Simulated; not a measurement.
# V_H in AlH₃ by PBEsol and r²SCAN

An H vacancy (V_H) in AlH₃ (Fd3̄m), in a supercell of 128 atoms, run with PBEsol and with r²SCAN, both on PBEsol geometries, the first with 2 × 2 × 2 k-points, the second with the zone centre alone. Chemical potentials are those of the pure elements in each functional. For H this is the H-rich limit, where the defect costs the most; other conditions shift all charge states alike. Each panel has its own valence edge at zero. The table lists the levels that lie inside the gap in both.

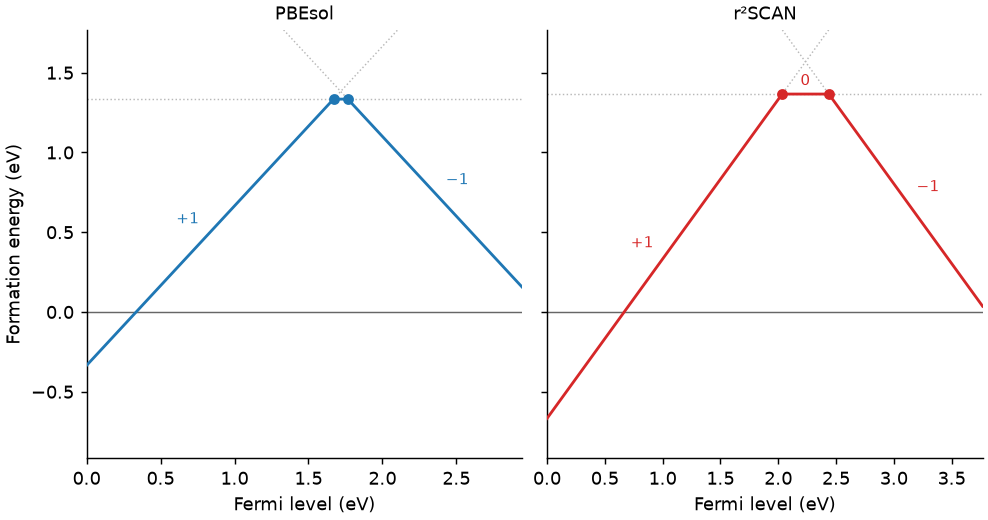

| level above the valence edge (eV) | PBEsol | r²SCAN |
| --- | --- | --- |
| ε(+1/0) | 1.67 | 2.03 |
| ε(0/−1) | 1.77 | 2.44 |
| gap | 2.94 | 3.77 |

The gap opens from 2.94 eV in PBEsol to 3.77 eV in r²SCAN. Through the gap the lowest state goes +1 → 0 → −1 in both. Of the levels inside both gaps, counted from each one's valence edge, ε(0/−1) moves the most, up by 0.67 eV. The k-points differ too, so differences of a tenth of an eV needn't come from the functional. Charge states from +1 to −1 were run. Where a line runs below zero the crystal would take up the defect until the Fermi level has moved. Dotted lines continue the other charge states. Whether AlH₃ takes this structure at room conditions isn't tested here.

Unless a measurement is named, the values are calculated.

Wall times in the study that this comes from, which may hold more runs than are used here, all on 4 threads of Arm Neoverse V2, shared host:

| run | level | formula | atoms | charge | k-mesh | cutoff | runs | wall time |
| --- | --- | --- | --- | --- | --- | --- | --- | --- |
| cell relaxation | PBEsol | AlH3 | 16 | 0 | 6×6×6 | 420 eV | 1 | 2.8 s |
| DFPT phonons | PBEsol | AlH3 | 16 | 0 | 5×5×5 | 420 eV | 1 | 44 s |
| relaxation of atoms | PBEsol | Al32H95 | 127 | -1 to +1 | 1×1×1 | 420 eV | 2 | 35 to 64 s each |
| relaxation of atoms | PBEsol, spin-polarised | Al32H95 | 127 | 0 | 1×1×1 | 420 eV | 1 | 50 s |
| relaxation of atoms and bands | PBEsol | AlH3 | 16 | 0 | 2×2×2 | 420 eV | 1 | 2.8 s |
| SCF, from a saved state | PBEsol | Al32H95 | 127 | -1 to +1 | 2×2×2 | 420 eV | 2 | 80 to 83 s each |
| SCF and fields at the nuclei, from a saved state | PBEsol, spin-polarised | Al32H95 | 127 | 0 | 2×2×2 | 420 eV | 1 | 3.9 min |
| SCF and bands | PBEsol | AlH3 | 16 | 0 | 4×4×4 | 420 eV | 1 | 5.8 s |
| place-levels (post-processing) | PBEsol | Al32H95 | 127 | 0 | – | – | 1 | 0.24 s |
| SCF | r2SCAN | Al32H95 | 127 | -1 to +1 | 1×1×1 | 500 eV | 2 | 22 s each |
| SCF and fields at the nuclei | r2SCAN, spin-polarised | Al32H95 | 127 | 0 | 1×1×1 | 500 eV | 1 | 83 s |
| SCF and bands | r2SCAN | AlH3 | 16 | 0 | 2×2×2 | 500 eV | 1 | 4.5 s |
| place-levels (post-processing) | r2SCAN | Al32H95 | 127 | 0 | – | – | 1 | 0.24 s |

Each time is that of one step. Some steps read the files of earlier runs, which need not all be listed here.
